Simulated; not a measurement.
Molecular dynamics of C11H10O3Ti (part 1 of 2)

- system: C11H10O3Ti (TiCp2(CO3))
- method: RKS revPBE/def2-SVP

The geometry comes from this level: r2SCAN-D4/def2-SVP.

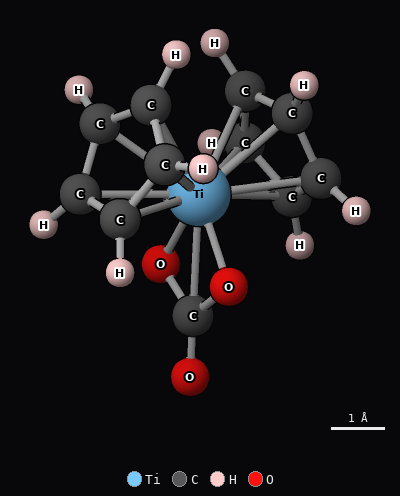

**Figure 1.** The input geometry (ball-and-stick view, seen at a tilt). Sticks mark near contacts. Bond lengths as drawn: C–C 1.41 to 1.42 Å, C–H 1.09 Å, C–O 1.20 to 1.35 Å, C–Ti 2.37 to 2.41 Å and O–Ti 1.93 Å.

**The input**
```yaml
crystal:
  periodic: [false, false, false]
  atoms:
    - {symbol: Ti, position_ang: [0.275089, 0.002113, 0.003240]}
    - {symbol: C, position_ang: [-1.650954, 0.176612, 1.440006]}
    - {symbol: C, position_ang: [-0.728518, 1.180718, 1.824471]}
    - {symbol: C, position_ang: [0.437428, 0.537068, 2.326282]}
    - {symbol: C, position_ang: [0.246957, -0.858189, 2.223351]}
    - {symbol: C, position_ang: [-1.038481, -1.086924, 1.654141]}
    - {symbol: H, position_ang: [-2.643986, 0.344500, 1.023636]}
    - {symbol: H, position_ang: [-0.875590, 2.259182, 1.741435]}
    - {symbol: H, position_ang: [1.347439, 1.038223, 2.653338]}
    - {symbol: H, position_ang: [0.985637, -1.622882, 2.460297]}
    - {symbol: H, position_ang: [-1.478105, -2.061444, 1.434544]}
    - {symbol: C, position_ang: [-1.483740, -0.609510, -1.483780]}
    - {symbol: C, position_ang: [-0.294059, -1.180705, -1.998441]}
    - {symbol: C, position_ang: [0.574117, -0.124319, -2.375602]}
    - {symbol: C, position_ang: [-0.071059, 1.100689, -2.088279]}
    - {symbol: C, position_ang: [-1.342592, 0.807704, -1.527442]}
    - {symbol: H, position_ang: [-2.346821, -1.158599, -1.107635]}
    - {symbol: H, position_ang: [-0.054561, -2.243961, -2.044998]}
    - {symbol: H, position_ang: [1.594880, -0.239052, -2.740412]}
    - {symbol: H, position_ang: [0.368410, 2.091477, -2.205943]}
    - {symbol: H, position_ang: [-2.080711, 1.539235, -1.197761]}
    - {symbol: O, position_ang: [1.858430, 1.110480, 0.024644]}
    - {symbol: C, position_ang: [2.657555, 0.028018, -0.003189]}
    - {symbol: O, position_ang: [3.861257, 0.041050, -0.009503]}
    - {symbol: O, position_ang: [1.881977, -1.071494, -0.026377]}
basis:
  gaussian: {orbitals: def2-SVP}
hamiltonian: {xc: {name: revPBE}}
md: {timestep: 1 fs, n_steps: 25, ensemble: nvt_langevin, temperature: 1000, initial_velocities: maxwell_boltzmann, friction: 0.01, seed: 64}
scf: {omitted_lower_state_checks: [starts]}
```

Command:
```bash
dft run in.yaml --threads 2 --pin off --events-out ev --progress --plain --max-ram 32768MiB --backend cuda --devices 0, --max-vram 18GiB
```

**Log**
```
Functional definition: revPBE
  name "revPBE"
  cite "Zhang & Yang, Phys. Rev. Lett. 80, 890 (1998) doi:10.1103/PhysRevLett.80.890"
  cite "Perdew, Burke & Ernzerhof, Phys. Rev. Lett. 77, 3865 (1996) doi:10.1103/PhysRevLett.77.3865"
  parameter kappa = 1.245
  parameter beta = 0.06672455060314922
  exchange = pbe_x(kappa = kappa, mu = beta*pi^2/3)
  correlation = pbe_c(beta = beta)
these checks for a lower state are left out or cut short: starts
3127 factors; their error is unknown
mean field evaluation 1: about -40776.3463 eV, gradient 1.1e2 eV
mean field evaluation 2: about -40167.2759 eV, gradient 4.9e2 eV
mean field evaluation 4: about -40635.3450 eV, gradient 3.1e2 eV
mean field evaluation 8: about -40806.4535 eV, gradient 5.0e-1 eV
mean field -40806.45408296 eV, -1499.6095279407 hartree, gradient 1.7e-5 eV, S^2 0.000000; 0 other end points of the search recorded, 0 dependent functions left out
the calculation of the forces begins
reference -40806.45419935 eV, -1499.6095322180 hartree; 61, 61 occupied and 216, 216 virtual orbitals, 3127 factors
md step     0: t =     0.00 fs  T =   960.0 K  F+E_penalty+E_count = -40806.45408296 eV  E_kin = 3.102240 eV  (52 SCF iters)
these checks for a lower state are left out or cut short: starts, cluster_reference, orbital_swaps, neighbouring_geometries, increment
3127 factors; their error is unknown
mean field evaluation 16: about -40806.2439 eV, gradient 6.7e-4 eV
mean field -40806.24390248 eV, -1499.6018039507 hartree, gradient 1.5e-5 eV, S^2 0.000000; 0 other end points of the search recorded, 0 dependent functions left out
[... from here on the field's lines of each further geometry are left out, up to the last ...]
md step     1: t =     1.00 fs  T =   928.7 K  F+E_penalty+E_count = -40806.24390248 eV  E_kin = 3.001020 eV  (38 SCF iters)
md step     2: t =     2.00 fs  T =   824.7 K  F+E_penalty+E_count = -40805.76330798 eV  E_kin = 2.665083 eV  (38 SCF iters)
md step     3: t =     3.00 fs  T =   698.8 K  F+E_penalty+E_count = -40805.33066717 eV  E_kin = 2.258238 eV  (38 SCF iters)
md step     4: t =     4.00 fs  T =   613.1 K  F+E_penalty+E_count = -40805.11316699 eV  E_kin = 1.981222 eV  (38 SCF iters)
md step     5: t =     5.00 fs  T =   602.4 K  F+E_penalty+E_count = -40805.03949529 eV  E_kin = 1.946703 eV  (38 SCF iters)
md step     6: t =     6.00 fs  T =   571.6 K  F+E_penalty+E_count = -40804.91962237 eV  E_kin = 1.847124 eV  (38 SCF iters)
md step     7: t =     7.00 fs  T =   516.5 K  F+E_penalty+E_count = -40804.57208339 eV  E_kin = 1.669149 eV  (38 SCF iters)
md step     8: t =     8.00 fs  T =   376.3 K  F+E_penalty+E_count = -40804.16790032 eV  E_kin = 1.216093 eV  (38 SCF iters)
md step     9: t =     9.00 fs  T =   343.9 K  F+E_penalty+E_count = -40804.15466897 eV  E_kin = 1.111172 eV  (38 SCF iters)
md step    10: t =    10.00 fs  T =   438.3 K  F+E_penalty+E_count = -40804.51394550 eV  E_kin = 1.416385 eV  (39 SCF iters)
md step    11: t =    11.00 fs  T =   511.4 K  F+E_penalty+E_count = -40804.71790773 eV  E_kin = 1.652477 eV  (39 SCF iters)
md step    12: t =    12.00 fs  T =   468.7 K  F+E_penalty+E_count = -40804.58846495 eV  E_kin = 1.514735 eV  (39 SCF iters)
md step    13: t =    13.00 fs  T =   412.3 K  F+E_penalty+E_count = -40804.39775565 eV  E_kin = 1.332393 eV  (38 SCF iters)
md step    14: t =    14.00 fs  T =   428.2 K  F+E_penalty+E_count = -40804.41534547 eV  E_kin = 1.383591 eV  (38 SCF iters)
md step    15: t =    15.00 fs  T =   489.8 K  F+E_penalty+E_count = -40804.65843985 eV  E_kin = 1.582749 eV  (39 SCF iters)
md step    16: t =    16.00 fs  T =   618.2 K  F+E_penalty+E_count = -40804.92712687 eV  E_kin = 1.997573 eV  (38 SCF iters)
md step    17: t =    17.00 fs  T =   681.8 K  F+E_penalty+E_count = -40804.96666804 eV  E_kin = 2.203291 eV  (39 SCF iters)
md step    18: t =    18.00 fs  T =   559.1 K  F+E_penalty+E_count = -40804.71463087 eV  E_kin = 1.806637 eV  (38 SCF iters)
md step    19: t =    19.00 fs  T =   498.9 K  F+E_penalty+E_count = -40804.55808224 eV  E_kin = 1.612253 eV  (39 SCF iters)
md step    20: t =    20.00 fs  T =   580.5 K  F+E_penalty+E_count = -40804.79164529 eV  E_kin = 1.875743 eV  (38 SCF iters)
md step    21: t =    21.00 fs  T =   677.1 K  F+E_penalty+E_count = -40805.01152710 eV  E_kin = 2.187894 eV  (38 SCF iters)
md step    22: t =    22.00 fs  T =   671.7 K  F+E_penalty+E_count = -40804.87990469 eV  E_kin = 2.170675 eV  (38 SCF iters)
md step    23: t =    23.00 fs  T =   606.2 K  F+E_penalty+E_count = -40804.55225784 eV  E_kin = 1.959010 eV  (38 SCF iters)
md step    24: t =    24.00 fs  T =   538.3 K  F+E_penalty+E_count = -40804.36839948 eV  E_kin = 1.739439 eV  (39 SCF iters)
the calculation of the forces begins
reference -40804.46202782 eV, -1499.5363212647 hartree; 61, 61 occupied and 216, 216 virtual orbitals, 3127 factors
these checks for a lower state are left out or cut short: starts
3127 factors; their error is unknown
mean field -40804.46190877 eV, -1499.5363168898 hartree, gradient 3.1e-5 eV, S^2 0.000000; 0 other end points of the search recorded, 0 dependent functions left out
the calculation of the forces begins
reference -40804.46202782 eV, -1499.5363212647 hartree; 61, 61 occupied and 216, 216 virtual orbitals, 3127 factors
md step    25: t =    25.00 fs  T =   559.3 K  F+E_penalty+E_count = -40804.46190877 eV  E_kin = 1.807390 eV  (17 SCF iters)
```

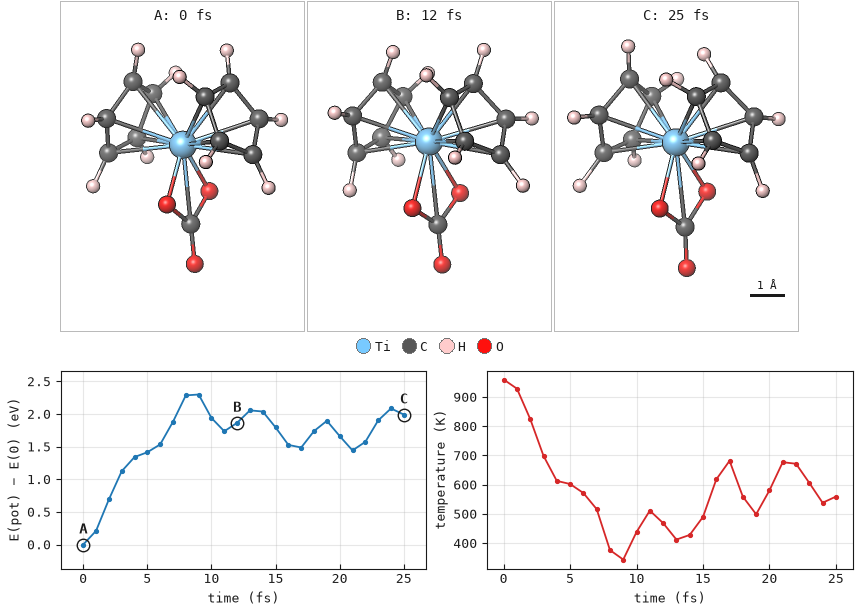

**Figure 2.** Frames of the molecular dynamics (ball-and-stick, seen at a tilt) above the curves, on which the letters mark them. The trajectory kept here has 26 frames over 25 fs. The temperature starts at 960 K, ranges from 344 to 960 K and averages 563 K over the second half. The potential energy ends 1.992 eV above its first value. After an unweighted best fit of the last frame on the first, the root-mean-square displacement is 0.19 Å, and H17 has moved furthest (0.46 Å).

```
Total energy: -40804.46202782 eV, -1499.5363212647 hartree
Atom 0 at     0.183602     0.014721    -0.000347 Å, force     3.447905     0.065482    -1.273246 eV/Å
Atom 1 at    -1.745265     0.122595     1.336909 Å, force     2.358308     0.414242     1.997980 eV/Å
Atom 2 at    -0.883627     1.230631     1.788708 Å, force    -0.336374    -0.335530    -0.163893 eV/Å
Atom 3 at     0.374621     0.658090     2.190770 Å, force     0.995456     3.303112     2.221746 eV/Å
Atom 4 at     0.273035    -0.720736     2.117321 Å, force     1.289812    -2.266615     1.654405 eV/Å
Atom 5 at    -0.953276    -1.136465     1.529990 Å, force    -1.859259     0.135470     0.428347 eV/Å
Atom 6 at    -2.774678     0.324965     1.098783 Å, force    -0.753868    -0.382828    -0.604341 eV/Å
Atom 7 at    -1.048769     2.362464     1.871646 Å, force    -0.233953    -1.471086    -0.510168 eV/Å
Atom 8 at     1.238764     1.332968     2.718074 Å, force    -1.866371    -1.876761    -1.513830 eV/Å
Atom 9 at     1.039753    -1.378836     2.607377 Å, force    -0.436861     0.174432    -0.915678 eV/Å
Atom 10 at    -1.245779    -2.245933     1.344937 Å, force     0.267575     1.878593     0.214799 eV/Å
Atom 11 at    -1.466525    -0.747942    -1.341302 Å, force    -0.475110     1.660563    -0.477704 eV/Å
Atom 12 at    -0.327917    -1.293469    -1.997226 Å, force     1.294705    -0.747915    -0.494084 eV/Å
Atom 13 at     0.531155    -0.174921    -2.490524 Å, force     1.154600    -2.087255     0.997828 eV/Å
Atom 14 at    -0.102281     1.009331    -2.078352 Å, force    -0.238131     0.327405    -0.535527 eV/Å
Atom 15 at    -1.354109     0.698813    -1.449716 Å, force     0.168717     0.370346    -0.002392 eV/Å
Atom 16 at    -2.264963    -1.030630    -0.639743 Å, force     0.017526    -1.241614    -0.944616 eV/Å
Atom 17 at    -0.028102    -2.396282    -2.072418 Å, force    -0.403393     1.358449     0.192251 eV/Å
Atom 18 at     1.690686    -0.281320    -2.745489 Å, force    -2.579521     0.133929     0.146679 eV/Å
Atom 19 at     0.393707     1.968906    -2.176171 Å, force    -0.114524     0.619866    -0.041139 eV/Å
Atom 20 at    -2.020331     1.435616    -0.965555 Å, force     0.010566    -0.192353    -0.428373 eV/Å
Atom 21 at     1.951717     1.114876     0.058225 Å, force    -0.273490    -0.612903    -0.130318 eV/Å
Atom 22 at     2.743205     0.012474     0.027567 Å, force     0.082681    -0.336064     0.210961 eV/Å
Atom 23 at     3.982315     0.018213     0.132750 Å, force    -2.048701    -0.302610    -0.307328 eV/Å
Atom 24 at     1.909832    -1.111167    -0.104998 Å, force     0.531706     1.411645     0.277639 eV/Å
Dipole moment:    -1.615224     0.055076     0.157104 e Å
Checks for a lower state left out: starts
```

**Trajectory as extended XYZ (Å, eV, eV/Å), 9 of the 26 frames kept, from step=0 to step=25**
```
25
Properties=species:S:1:pos:R:3:forces:R:3 step=0 time_fs=0.0 energy=-40806.45408 temperature=960.0
Ti    0.2751    0.0021    0.0032   -0.2154  -0.0027   0.0193
C    -1.6510    0.1766    1.4400   -0.3103   0.0446  -0.0145
C    -0.7285    1.1807    1.8245   -0.0712   0.2949   0.0944
C     0.4374    0.5371    2.3263    0.1844   0.1841   0.1978
C     0.2470   -0.8582    2.2234    0.1357  -0.2518   0.1518
C    -1.0385   -1.0869    1.6541   -0.1457  -0.2652   0.0519
H    -2.6440    0.3445    1.0236   -0.2163   0.0358  -0.0461
H    -0.8756    2.2592    1.7414   -0.0384   0.2282  -0.0066
H     1.3474    1.0382    2.6533    0.1820   0.1081   0.1147
H     0.9856   -1.6229    2.4603    0.1463  -0.1725   0.0899
H    -1.4781   -2.0614    1.4345   -0.0939  -0.2060  -0.0328
C    -1.4837   -0.6095   -1.4838   -0.2738  -0.1535   0.0000
C    -0.2941   -1.1807   -1.9984    0.0113  -0.3007  -0.1323
C     0.5741   -0.1243   -2.3756    0.2354  -0.0536  -0.2428
C    -0.0711    1.1007   -2.0883    0.0572   0.2898  -0.1377
C    -1.3426    0.8077   -1.5274   -0.2368   0.2037  -0.0160
H    -2.3468   -1.1586   -1.1076   -0.1996  -0.1214   0.0435
H    -0.0546   -2.2440   -2.0450    0.0386  -0.2357  -0.0283
H     1.5949   -0.2391   -2.7404    0.1956  -0.0250  -0.1211
H     0.3684    2.0915   -2.2059    0.0827   0.2203  -0.0501
H    -2.0807    1.5392   -1.1978   -0.1680   0.1647   0.0421
O     1.8584    1.1105    0.0246   -0.0984   0.7421   0.0337
C     2.6576    0.0280   -0.0032   -0.2507  -0.0023   0.0094
O     3.8613    0.0411   -0.0095    1.1313   0.0134  -0.0088
O     1.8820   -1.0715   -0.0264   -0.0820  -0.7392  -0.0115
25
Properties=species:S:1:pos:R:3:forces:R:3 step=3 time_fs=3.0 energy=-40805.33067 temperature=698.8
Ti    0.2426    0.0021    0.0110    1.1189   0.2687   0.0468
C    -1.6380    0.1549    1.4161    0.3871   1.3811   0.4280
C    -0.7523    1.1865    1.8151   -0.8027   1.7658  -0.3795
C     0.4150    0.5698    2.2933    3.3942   0.3793   1.3088
C     0.2225   -0.8730    2.2636    2.1337   1.4418  -0.2422
C    -1.0039   -1.0469    1.6349   -1.8341  -4.1942  -0.4123
H    -2.5741    0.2413    0.9582   -1.8512   0.3871  -0.6561
H    -0.9644    2.2872    1.6926    0.3571  -0.8575   0.1751
H     1.4685    1.1174    2.5237   -2.6048  -1.2334  -0.2760
H     1.0643   -1.5805    2.3364   -0.3673  -0.0974   0.3486
H    -1.5112   -2.0312    1.3427    0.8042   0.9605   0.4803
C    -1.4476   -0.6120   -1.4548   -3.2948  -1.7642   0.4194
C    -0.3223   -1.1803   -1.9864    3.4135  -1.9351  -1.3383
C     0.5890   -0.1536   -2.3725    1.5187   1.5396  -1.1277
C    -0.0724    1.1147   -2.0794    0.1705  -2.3785  -0.3225
C    -1.3265    0.7929   -1.5081   -1.4701   1.6617   0.2465
H    -2.3367   -1.3025   -1.2439    0.8045   1.3161   0.2202
H     0.0133   -2.2570   -2.0532   -0.7440   0.7691   0.1575
H     1.6716   -0.2179   -2.8706   -2.2918  -0.1311   1.2429
H     0.3124    2.0815   -2.2542    0.6737   1.4551  -0.1540
H    -2.1330    1.5229   -1.2104    0.7509  -0.5483  -0.2125
O     1.8903    1.1346    0.0362   -0.8801  -0.3093  -0.0263
C     2.6474    0.0078   -0.0017    0.5842   1.1993   0.0085
O     3.8543    0.0326   -0.0022    1.4091  -0.0231  -0.0093
O     1.9163   -1.0787   -0.0376   -1.3794  -1.0532   0.0738
```

Run time: the run behind this (25 atoms in its input) needed 94 s (wall time) on one NVIDIA H100 GPU, with 2 threads of AMD EPYC 7R13. The host and GPU were shared, so the time is rough. The program was a development build.
